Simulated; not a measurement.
# Thermal expansion of GaAs

GaAs (space group F4̄3m, No. 216), with a = 5.603 Å. Computed with LDA phonons from the program in the quasi-harmonic approximation.

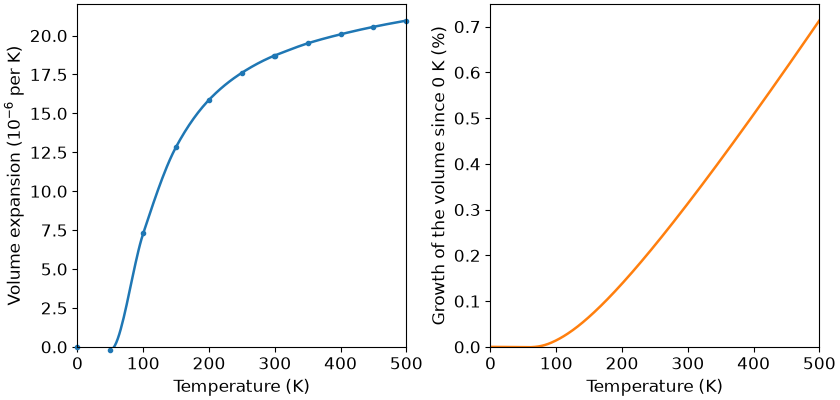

At 300 K the volume grows by 18.7 × 10⁻⁶ per kelvin, which is 6.2 × 10⁻⁶ for a length. From 0 to 500 K the volume grows by 0.71 % in all. These are quasi-harmonic values: phonons at several volumes, no other anharmonic effects.

Cost of the run (DFPT phonons and thermal expansion, LDA, GaAs, 2 atoms, k-mesh 12×12×12, cutoff 487.2 eV, q-mesh 4×4×4): 21 min of wall time on 8 threads of Arm Neoverse V1, shared host.
